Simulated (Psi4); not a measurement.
**C2H8Si (dimethylsilane): HF/def2-SVP**

What is the vertical ionisation energy of C2H8Si (dimethylsilane) at HF/def2-SVP? 

The calculation is run with Psi4 1.11.

2 further runs of the same task are left out: 2 set aside as unsound or not needed.

**Experimental background.**

From NIST CCCBDB, for the gas: dipole moment 0.75 D.

How close the calculation comes is told below.

### 1 The system as given

The species is C2H8Si (11 atoms), meant as a singlet with charge 0. SMILES: `C[SiH2]C`. The coordinates come from a PBE0-D4/def2-TZVP relaxation.

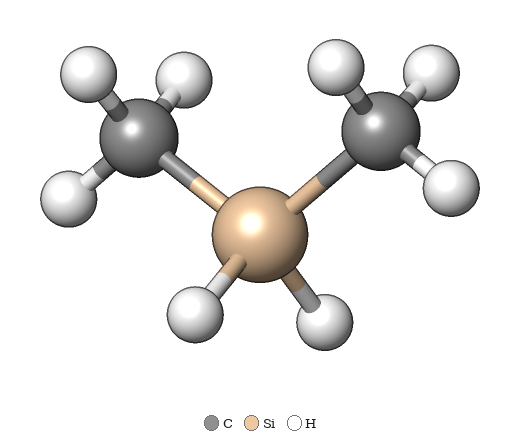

The structure, seen from a chosen angle (carbon grey, silicon light orange, hydrogen white).

### 2 Energy and gradient at HF/def2-SVP

job.dat

```
memory 1600 mb

molecule geom {
  C     -1.050200     0.967200    -0.661200
  Si    -0.309200    -0.653200    -0.087600
  C      1.346600    -0.392300     0.745700
  H     -2.015800     0.806900    -1.146100
  H     -0.391700     1.464600    -1.377800
  H     -1.204900     1.644900     0.182100
  H     -0.139900    -1.564200    -1.256100
  H     -1.245100    -1.319300     0.863300
  H      2.058200     0.075200     0.060400
  H      1.772600    -1.342000     1.077400
  H      1.244800     0.255200     1.620300
  symmetry c1
}

set puream true
set e_convergence 1e-09
set d_convergence 1e-08
set scf_type pk

result, w = gradient('scf/def2-SVP', return_wfn=True)
oeprop(w, 'WIBERG_LOWDIN_INDICES', 'MAYER_INDICES', 'QUADRUPOLE')
print_variables()
```

Command:

```
$ psi4 job.dat job.out -n 1
```

job.out:

```text
[...]
  Running in c1 symmetry.
[...]
  Nuclear repulsion =  114.158504220796615
[...]
  Multiplicity = 1
[...]
  Nalpha       = 17
  Nbeta        = 17
[...]
    Number of basis functions: 86
[...]
   @RHF iter   1:  -369.07881981964340   -5.96754e-01   4.78143e-03 ADIIS/DIIS
[...]
   @RHF iter  10:  -369.19228020102798   -1.19371e-12   1.77853e-09 DIIS
[...]
    Orbital Energies [Eh]
    ---------------------
    Doubly Occupied:
       1A    -68.738098     2A    -11.210626     3A    -11.210599
       4A     -6.110137     5A     -4.220389     6A     -4.220282
       7A     -4.220136     8A     -0.950968     9A     -0.919353
      10A     -0.669828    11A     -0.572584    12A     -0.568340
      13A     -0.547556    14A     -0.547357    15A     -0.452922
      16A     -0.448658    17A     -0.443208
[...]
  @RHF Final Energy:  -369.19228020102798
   => Energetics <=
    Nuclear Repulsion Energy =            114.1585042207966154
    One-Electron Energy =                -734.5994893268155010
    Two-Electron Energy =                 251.2487049049908592
    Total Energy =                       -369.1922802010279838
[...]
  -Total Gradient:
     Atom            X                  Y                   Z
    ------   -----------------  -----------------  -----------------
       1        0.002051064230    -0.004474735430     0.001644884731
       2        0.003608082774     0.007517412313     0.001029929312
       3       -0.004614596382    -0.000671374947    -0.002320021555
       4        0.000007884040    -0.000401179669     0.000046116207
       5        0.000337049139    -0.000289001213     0.000004294180
       6        0.000183992296    -0.000286517048     0.000281043734
       7        0.000176251018    -0.000744289213    -0.001006719271
       8       -0.000773760745    -0.000520843292     0.000823195009
       9       -0.000263434473     0.000059645313    -0.000354014565
      10       -0.000278498121    -0.000283749443    -0.000114949206
      11       -0.000434033775     0.000094632629    -0.000033758577
[...]
 Multipole Moments:
 ------------------------------------------------------------------------------------
     Multipole            Electronic (a.u.)      Nuclear  (a.u.)        Total (a.u.)
 ------------------------------------------------------------------------------------
 L = 1.  Multiply by 2.5417464519 to convert [e a0] to [Debye]
 Dipole X            :         -0.5705622            0.6948138            0.1242515
 Dipole Y            :         -1.1721280            1.4281526            0.2560246
 Dipole Z            :         -0.1619001            0.1971487            0.0352486
 Magnitude           :                                                    0.2867568
 L = 2.  Multiply by 1.3450342976 to convert [e a0^2] to [Debye ang]
 Quadrupole XX       :       -146.5170715          124.3677831          -22.1492885
 Quadrupole XY       :         39.1926354          -39.5246780           -0.3320427
[...]
```

Wall time 6.6 s (1 thread of Intel Xeon Platinum 8259CL at 2.50GHz (Skylake/Cascade Lake), shared host); peak memory 0.29 GiB.

### 3 The doublet cation at the same level

run.py

```python
import psi4

psi4.set_memory('1600 MB')
psi4.set_num_threads(1)
psi4.set_output_file('c2h8si.out', False)

molecule = psi4.geometry("""
1 2
C     -1.050200     0.967200    -0.661200
Si    -0.309200    -0.653200    -0.087600
C      1.346600    -0.392300     0.745700
H     -2.015800     0.806900    -1.146100
H     -0.391700     1.464600    -1.377800
H     -1.204900     1.644900     0.182100
H     -0.139900    -1.564200    -1.256100
H     -1.245100    -1.319300     0.863300
H      2.058200     0.075200     0.060400
H      1.772600    -1.342000     1.077400
H      1.244800     0.255200     1.620300
units angstrom
symmetry c1
""")

options = {'reference': 'uhf', 'puream': True, 'e_convergence': 1e-09, 'd_convergence': 1e-08, 'scf_type': 'pk', 'maxiter': 200}
psi4.set_options(options)

energy_value, wavefunction = psi4.gradient("hf/def2-SVP", molecule=molecule, return_wfn=True)
psi4.oeprop(wavefunction, "LOWDIN_CHARGES", "DIPOLE", "MAYER_INDICES")
print('gradient / Eh bohr^-1')
print(energy_value.np.round(6))
print(f'energy = {wavefunction.energy():.10f} Eh')
```

Command:

```
$ python run.py
```

c2h8si.out (excerpt; [...] marks lines left out):

```text
[...]
  Running in c1 symmetry.
[...]
  Nuclear repulsion =  114.158504220796615
[...]
  Multiplicity = 2
[...]
  Nalpha       = 17
  Nbeta        = 16
[...]
    Number of basis functions: 86
[...]
   @UHF iter   1:  -368.65088829111107   -1.68822e-01   4.74139e-03 DIIS/ADIIS
[...]
   @UHF iter  17:  -368.78222898108180    3.29692e-12   7.26455e-09 DIIS
[...]
   @S^2 Observed:                8.021157072E-01
[...]
  @UHF Final Energy:  -368.78222898108180
   => Energetics <=
    Nuclear Repulsion Energy =            114.1585042207966154
    One-Electron Energy =                -726.5453502892643201
    Two-Electron Energy =                 243.6046170873858614
    Total Energy =                       -368.7822289810818006
  UHF NO Occupations:
  HONO-2 :   15  A 1.9996482
  HONO-1 :   16  A 1.9742531
[...]
  -Total Gradient:
     Atom            X                  Y                   Z
    ------   -----------------  -----------------  -----------------
       1        0.008522101654     0.016181348283     0.002616184754
       2       -0.048450520436    -0.099540504278    -0.013712966424
       3        0.007462520254     0.016802280632     0.001954118976
       4       -0.000037844535    -0.002179010528     0.000228588518
       5       -0.002683850431    -0.000225733465    -0.000536458344
       6       -0.001992476120    -0.000413550286    -0.001875091047
       7        0.010968148612     0.039217793466     0.019208734182
       8        0.025615831016     0.035991854294    -0.008858969772
       9        0.000766936717    -0.002174999931     0.001480007990
      10       -0.001607053617    -0.001333373630    -0.000686860888
      11        0.001436206886    -0.002326104557     0.000182712054
[...]
 Multipole Moments:
 ------------------------------------------------------------------------------------
     Multipole            Electronic (a.u.)      Nuclear  (a.u.)        Total (a.u.)
 ------------------------------------------------------------------------------------
 L = 1.  Multiply by 2.5417464519 to convert [e a0] to [Debye]
 Dipole X            :         -1.1182835            0.6948138           -0.4234698
 Dipole Y            :         -2.2987756            1.4281526           -0.8706230
 Dipole Z            :         -0.3172447            0.1971487           -0.1200960
 Magnitude           :                                                    0.9755686
[...]
```

Standard output:

```text
gradient / Eh bohr^-1
[[ 8.5220e-03  1.6181e-02  2.6160e-03]
 [-4.8451e-02 -9.9541e-02 -1.3713e-02]
 [ 7.4630e-03  1.6802e-02  1.9540e-03]
 [-3.8000e-05 -2.1790e-03  2.2900e-04]
 [-2.6840e-03 -2.2600e-04 -5.3600e-04]
 [-1.9920e-03 -4.1400e-04 -1.8750e-03]
 [ 1.0968e-02  3.9218e-02  1.9209e-02]
 [ 2.5616e-02  3.5992e-02 -8.8590e-03]
 [ 7.6700e-04 -2.1750e-03  1.4800e-03]
 [-1.6070e-03 -1.3330e-03 -6.8700e-04]
 [ 1.4360e-03 -2.3260e-03  1.8300e-04]]
energy = -368.7822289811 Eh
```

Wall time 7.2 s (1 thread of Intel Xeon Platinum 8259CL at 2.50GHz (Skylake/Cascade Lake), shared host); peak memory 0.29 GiB.

### 4 Summary of results

At HF/def2-SVP:

| quantity | value |
| --- | --- |
| singlet C2H8Si: total energy | -369.19228 Eh |
| singlet C2H8Si: dipole moment | 0.73 D |
| singlet C2H8Si: HOMO energy | -12.06 eV |
| singlet C2H8Si: LUMO energy | 4.49 eV |
| singlet C2H8Si: HOMO–LUMO gap | 16.55 eV |
| singlet C2H8Si: largest force on an atom | 0.432 eV/Å |
| doublet cation: total energy | -368.78223 Eh |
| doublet cation: HOMO energy (highest over α and β) | -17.64 eV |
| doublet cation: LUMO energy (lowest over α and β) | -9.97 eV |
| doublet cation: ⟨S²⟩ | 0.802 |
| doublet cation: largest force on an atom | 5.736 eV/Å |
| vertical ionisation energy (to the doublet cation) | 11.158 eV |

In words: The vertical ionisation energy comes to 11.16 eV (1077 kJ/mol). The largest force (singlet C2H8Si) is 0.43 eV/Å: the shape isn't a stationary point for this species at this level. The negative HOMO energy of the first species, 12.06 eV, lies 0.90 eV above that difference. At HF/def2-SVP: Experiment gives 0.75 D for the dipole moment (NIST CCCBDB), so the computed value is 0.02 D (2.8 %) too low.
